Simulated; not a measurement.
**Run report: InSiH₄O₂F, molecular dynamics (part 1 of 2)**

The run: molecular dynamics of InSiH₄O₂F. Method and program: RKS BLYP/def2-SVP.

The geometry comes from this level: PBE0-D4/def2-TZVP. Figures and captions count atoms from 1; the log counts them from 0 in places.

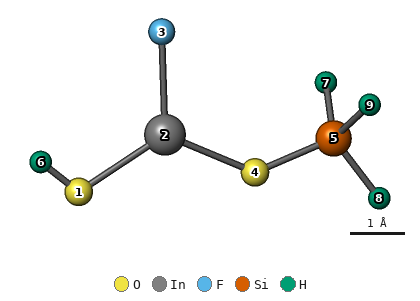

Fig. 1: The starting structure (ball-and-stick view, seen at a tilt; atoms are numbered from 1 in the order of the input). Sticks mark near contacts. Bond lengths as drawn: F–In 1.95 Å, H–O 0.96 Å, H–Si 1.49 Å, In–O 1.95 Å and O–Si 1.64 Å.

Summary:

| quantity | value |
| --- | --- |
| outcome | finished |
| mean temperature over the second half | 1026 K |
| trajectory | 50 steps, 25 fs |
| ensemble | nvt_nose_hoover |
| temperature in the input | 1500 K |
| time step | 0.5 fs |
| potential energy (last step) | −19918.7779 eV |
| SCF solution under orbital rotations (last step) | stable |
| largest force (length of the vector) (last step) | 1.775 eV/Å |
| dipole moment (last step) | 1.59 D |
| hardware | 4 threads of AMD EPYC, 23 GiB of memory available, shared host |
| wall time | 55 s (CPU time 3.2 min) |
| peak memory | 0.44 GiB |

So short a trajectory is not equilibrated. The temperature stays far from the 1500 K of the thermostat over the second half: the run isn't equilibrated.

The input:
```yaml
crystal:
  periodic: [false, false, false]
  atoms:
    - {symbol: O, position_ang: [-2.484880, 1.874094, 0.672455]}
    - {symbol: In, position_ang: [-0.721718, 1.048249, 0.498901]}
    - {symbol: F, position_ang: [0.793243, 1.953163, 1.318227]}
    - {symbol: O, position_ang: [-0.343325, -0.619017, -0.430619]}
    - {symbol: Si, position_ang: [0.991392, -1.520386, -0.732579]}
    - {symbol: H, position_ang: [-2.434837, 2.694060, 1.172982]}
    - {symbol: H, position_ang: [2.000325, -0.745007, -1.506187]}
    - {symbol: H, position_ang: [0.572990, -2.704382, -1.526190]}
    - {symbol: H, position_ang: [1.626808, -1.980764, 0.533019]}
basis:
  gaussian: {orbitals: def2-SVP}
hamiltonian: {xc: {name: BLYP}}
md: {timestep: 0.5 fs, n_steps: 50, ensemble: nvt_nose_hoover, temperature: 1500, initial_velocities: maxwell_boltzmann, seed: 932}
```

Run as:
```bash
dft run in.yaml --threads 4 --pin off --events-out ev --progress --plain --max-ram 10444MiB
```

The program's output:
```
Functional definition: BLYP
  name "BLYP"
  cite "Becke, Phys. Rev. A 38, 3098 (1988) doi:10.1103/PhysRevA.38.3098"
  cite "Lee, Yang & Parr, Phys. Rev. B 37, 785 (1988) doi:10.1103/PhysRevB.37.785"
  parameter beta = 0.0042
  parameter a = 0.04918
  parameter b = 0.132
  parameter c = 0.2533
  parameter d = 0.349
  exchange = b88_x(beta = beta)
  correlation = lyp_c(a = a, b = b, c = c, d = d)
1178 factors; their error is unknown
mean field evaluation 1: about -19901.9936 eV, gradient 9.6e1 eV
mean field evaluation 2: about -19770.2819 eV, gradient 2.4e2 eV
mean field evaluation 4: about -19917.5660 eV, gradient 3.1e1 eV
mean field evaluation 8: about -19919.1784 eV, gradient 2.3e-1 eV
mean field evaluation 16: about -19919.1185 eV, gradient 1.0e-3 eV
mean field -19919.11848517 eV, -732.0141026666 hartree, gradient 3.1e-5 eV, S^2 0.000000; 0 other end points of the search recorded, 0 dependent functions left out
the calculation of the forces begins
reference -19919.11889278 eV, -732.0141176461 hartree; 32, 32 occupied and 74, 74 virtual orbitals, 1178 factors
md step     0: t =     0.00 fs  T =  1500.0 K  F+E_penalty+E_count = -19919.11848517 eV  E_kin = 1.357230 eV  conserved = -19917.76125518 eV  (28 SCF iters)
these checks for a lower state are left out or cut short: starts, cluster_reference, orbital_swaps, neighbouring_geometries, increment
1178 factors; their error is unknown
mean field -19919.11050465 eV, -732.0138093880 hartree, gradient 1.3e-5 eV, S^2 0.000000; 0 other end points of the search recorded, 0 dependent functions left out
the calculation of the forces begins
reference -19919.11091284 eV, -732.0138243885 hartree; 32, 32 occupied and 74, 74 virtual orbitals, 1178 factors
md step     1: t =     0.50 fs  T =  1491.1 K  F+E_penalty+E_count = -19919.11050465 eV  E_kin = 1.349173 eV  conserved = -19917.76133173 eV  (31 SCF iters)
[... from here on the SCF iterations and repeated set-up lines of each step are left out, up to the last step ...]
md step     2: t =     1.00 fs  T =  1450.5 K  F+E_penalty+E_count = -19919.07344894 eV  E_kin = 1.312459 eV  conserved = -19917.76099039 eV  (30 SCF iters)
md step     3: t =     1.50 fs  T =  1384.0 K  F+E_penalty+E_count = -19919.01260718 eV  E_kin = 1.252273 eV  conserved = -19917.76033763 eV  (30 SCF iters)
md step     4: t =     2.00 fs  T =  1302.5 K  F+E_penalty+E_count = -19918.93811898 eV  E_kin = 1.178563 eV  conserved = -19917.75956666 eV  (30 SCF iters)
md step     5: t =     2.50 fs  T =  1219.2 K  F+E_penalty+E_count = -19918.86200891 eV  E_kin = 1.103150 eV  conserved = -19917.75888445 eV  (30 SCF iters)
md step     6: t =     3.00 fs  T =  1145.6 K  F+E_penalty+E_count = -19918.79495593 eV  E_kin = 1.036550 eV  conserved = -19917.75845513 eV  (30 SCF iters)
md step     7: t =     3.50 fs  T =  1089.1 K  F+E_penalty+E_count = -19918.74371816 eV  E_kin = 0.985442 eV  conserved = -19917.75835886 eV  (30 SCF iters)
md step     8: t =     4.00 fs  T =  1051.5 K  F+E_penalty+E_count = -19918.70984948 eV  E_kin = 0.951401 eV  conserved = -19917.75857782 eV  (30 SCF iters)
md step     9: t =     4.50 fs  T =  1029.1 K  F+E_penalty+E_count = -19918.68995809 eV  E_kin = 0.931140 eV  conserved = -19917.75900610 eV  (31 SCF iters)
md step    10: t =     5.00 fs  T =  1014.7 K  F+E_penalty+E_count = -19918.67734375 eV  E_kin = 0.918119 eV  conserved = -19917.75948433 eV  (31 SCF iters)
md step    11: t =     5.50 fs  T =  1000.2 K  F+E_penalty+E_count = -19918.66448930 eV  E_kin = 0.904991 eV  conserved = -19917.75984345 eV  (31 SCF iters)
md step    12: t =     6.00 fs  T =   979.4 K  F+E_penalty+E_count = -19918.64569598 eV  E_kin = 0.886182 eV  conserved = -19917.75995880 eV  (31 SCF iters)
md step    13: t =     6.50 fs  T =   950.2 K  F+E_penalty+E_count = -19918.61902081 eV  E_kin = 0.859774 eV  conserved = -19917.75980331 eV  (31 SCF iters)
md step    14: t =     7.00 fs  T =   914.9 K  F+E_penalty+E_count = -19918.58665838 eV  E_kin = 0.827853 eV  conserved = -19917.75948637 eV  (31 SCF iters)
md step    15: t =     7.50 fs  T =   878.5 K  F+E_penalty+E_count = -19918.55326158 eV  E_kin = 0.794863 eV  conserved = -19917.75921440 eV  (32 SCF iters)
md step    16: t =     8.00 fs  T =   845.1 K  F+E_penalty+E_count = -19918.52283281 eV  E_kin = 0.764627 eV  conserved = -19917.75916748 eV  (32 SCF iters)
md step    17: t =     8.50 fs  T =   815.4 K  F+E_penalty+E_count = -19918.49607741 eV  E_kin = 0.737832 eV  conserved = -19917.75936326 eV  (31 SCF iters)
md step    18: t =     9.00 fs  T =   786.7 K  F+E_penalty+E_count = -19918.47014403 eV  E_kin = 0.711783 eV  conserved = -19917.75964713 eV  (29 SCF iters)
md step    19: t =     9.50 fs  T =   754.4 K  F+E_penalty+E_count = -19918.44090131 eV  E_kin = 0.682553 eV  conserved = -19917.75981306 eV  (32 SCF iters)
md step    20: t =    10.00 fs  T =   716.1 K  F+E_penalty+E_count = -19918.40604261 eV  E_kin = 0.647963 eV  conserved = -19917.75973034 eV  (32 SCF iters)
md step    21: t =    10.50 fs  T =   673.7 K  F+E_penalty+E_count = -19918.36712326 eV  E_kin = 0.609582 eV  conserved = -19917.75938506 eV  (32 SCF iters)
md step    22: t =    11.00 fs  T =   633.2 K  F+E_penalty+E_count = -19918.32978771 eV  E_kin = 0.572969 eV  conserved = -19917.75886101 eV  (32 SCF iters)
md step    23: t =    11.50 fs  T =   603.9 K  F+E_penalty+E_count = -19918.30244231 eV  E_kin = 0.546385 eV  conserved = -19917.75830302 eV  (32 SCF iters)
md step    24: t =    12.00 fs  T =   595.2 K  F+E_penalty+E_count = -19918.29394404 eV  E_kin = 0.538519 eV  conserved = -19917.75788383 eV  (32 SCF iters)
md step    25: t =    12.50 fs  T =   614.3 K  F+E_penalty+E_count = -19918.31087691 eV  E_kin = 0.555806 eV  conserved = -19917.75776194 eV  (32 SCF iters)
md step    26: t =    13.00 fs  T =   663.2 K  F+E_penalty+E_count = -19918.35510877 eV  E_kin = 0.600037 eV  conserved = -19917.75802549 eV  (31 SCF iters)
md step    27: t =    13.50 fs  T =   737.3 K  F+E_penalty+E_count = -19918.42247348 eV  E_kin = 0.667084 eV  conserved = -19917.75864867 eV  (31 SCF iters)
md step    28: t =    14.00 fs  T =   826.0 K  F+E_penalty+E_count = -19918.50323633 eV  E_kin = 0.747372 eV  conserved = -19917.75948291 eV  (31 SCF iters)
md step    29: t =    14.50 fs  T =   915.3 K  F+E_penalty+E_count = -19918.58442034 eV  E_kin = 0.828156 eV  conserved = -19917.76030034 eV  (31 SCF iters)
md step    30: t =    15.00 fs  T =   991.3 K  F+E_penalty+E_count = -19918.65333444 eV  E_kin = 0.896974 eV  conserved = -19917.76087162 eV  (31 SCF iters)
md step    31: t =    15.50 fs  T =  1044.5 K  F+E_penalty+E_count = -19918.70112798 eV  E_kin = 0.945118 eV  conserved = -19917.76104384 eV  (31 SCF iters)
md step    32: t =    16.00 fs  T =  1071.9 K  F+E_penalty+E_count = -19918.72508721 eV  E_kin = 0.969864 eV  conserved = -19917.76081641 eV  (31 SCF iters)
md step    33: t =    16.50 fs  T =  1077.0 K  F+E_penalty+E_count = -19918.72863580 eV  E_kin = 0.974468 eV  conserved = -19917.76034274 eV  (31 SCF iters)
md step    34: t =    17.00 fs  T =  1067.5 K  F+E_penalty+E_count = -19918.71900077 eV  E_kin = 0.965926 eV  conserved = -19917.75984415 eV  (31 SCF iters)
md step    35: t =    17.50 fs  T =  1051.9 K  F+E_penalty+E_count = -19918.70386565 eV  E_kin = 0.951762 eV  conserved = -19917.75947571 eV  (31 SCF iters)
md step    36: t =    18.00 fs  T =  1036.4 K  F+E_penalty+E_count = -19918.68901094 eV  E_kin = 0.937737 eV  conserved = -19917.75925356 eV  (31 SCF iters)
md step    37: t =    18.50 fs  T =  1025.0 K  F+E_penalty+E_count = -19918.67796119 eV  E_kin = 0.927440 eV  conserved = -19917.75911545 eV  (28 SCF iters)
md step    38: t =    19.00 fs  T =  1020.1 K  F+E_penalty+E_count = -19918.67284386 eV  E_kin = 0.923045 eV  conserved = -19917.75901837 eV  (32 SCF iters)
md step    39: t =    19.50 fs  T =  1023.4 K  F+E_penalty+E_count = -19918.67505811 eV  E_kin = 0.925948 eV  conserved = -19917.75897025 eV  (32 SCF iters)
md step    40: t =    20.00 fs  T =  1035.3 K  F+E_penalty+E_count = -19918.68522700 eV  E_kin = 0.936755 eV  conserved = -19917.75899296 eV  (32 SCF iters)
md step    41: t =    20.50 fs  T =  1055.5 K  F+E_penalty+E_count = -19918.70288695 eV  E_kin = 0.955006 eV  conserved = -19917.75908705 eV  (32 SCF iters)
md step    42: t =    21.00 fs  T =  1082.1 K  F+E_penalty+E_count = -19918.72644274 eV  E_kin = 0.979136 eV  conserved = -19917.75922982 eV  (32 SCF iters)
md step    43: t =    21.50 fs  T =  1112.6 K  F+E_penalty+E_count = -19918.75344970 eV  E_kin = 1.006725 eV  conserved = -19917.75939748 eV  (32 SCF iters)
md step    44: t =    22.00 fs  T =  1143.7 K  F+E_penalty+E_count = -19918.78094851 eV  E_kin = 1.034825 eV  conserved = -19917.75958152 eV  (31 SCF iters)
md step    45: t =    22.50 fs  T =  1171.7 K  F+E_penalty+E_count = -19918.80563774 eV  E_kin = 1.060134 eV  conserved = -19917.75978113 eV  (32 SCF iters)
md step    46: t =    23.00 fs  T =  1192.6 K  F+E_penalty+E_count = -19918.82395386 eV  E_kin = 1.079090 eV  conserved = -19917.75998978 eV  (32 SCF iters)
md step    47: t =    23.50 fs  T =  1202.6 K  F+E_penalty+E_count = -19918.83230223 eV  E_kin = 1.088132 eV  conserved = -19917.76016794 eV  (31 SCF iters)
md step    48: t =    24.00 fs  T =  1198.4 K  F+E_penalty+E_count = -19918.82772725 eV  E_kin = 1.084362 eV  conserved = -19917.76024970 eV  (31 SCF iters)
md step    49: t =    24.50 fs  T =  1178.8 K  F+E_penalty+E_count = -19918.80897384 eV  E_kin = 1.066579 eV  conserved = -19917.76016836 eV  (31 SCF iters)
these checks for a lower state are left out or cut short: starts, cluster_reference, orbital_swaps, neighbouring_geometries, increment
1178 factors; their error is unknown
mean field -19918.77746342 eV, -732.0015703482 hartree, gradient 2.4e-5 eV, S^2 0.000000; 0 other end points of the search recorded, 0 dependent functions left out
the calculation of the forces begins
reference -19918.77788010 eV, -732.0015856611 hartree; 32, 32 occupied and 74, 74 virtual orbitals, 1178 factors
1178 factors; their error is unknown
mean field evaluation 416: about -19918.3494 eV, gradient 1.5e1 eV
mean field -19918.77746342 eV, -732.0015703482 hartree, gradient 2.4e-5 eV, S^2 0.000000; 1 other end points of the search recorded, 0 dependent functions left out
the calculation of the forces begins
reference -19918.77788010 eV, -732.0015856611 hartree; 32, 32 occupied and 74, 74 virtual orbitals, 1178 factors
md step    50: t =    25.00 fs  T =  1145.2 K  F+E_penalty+E_count = -19918.77746342 eV  E_kin = 1.036203 eV  conserved = -19917.75991538 eV  (29 SCF iters)
```
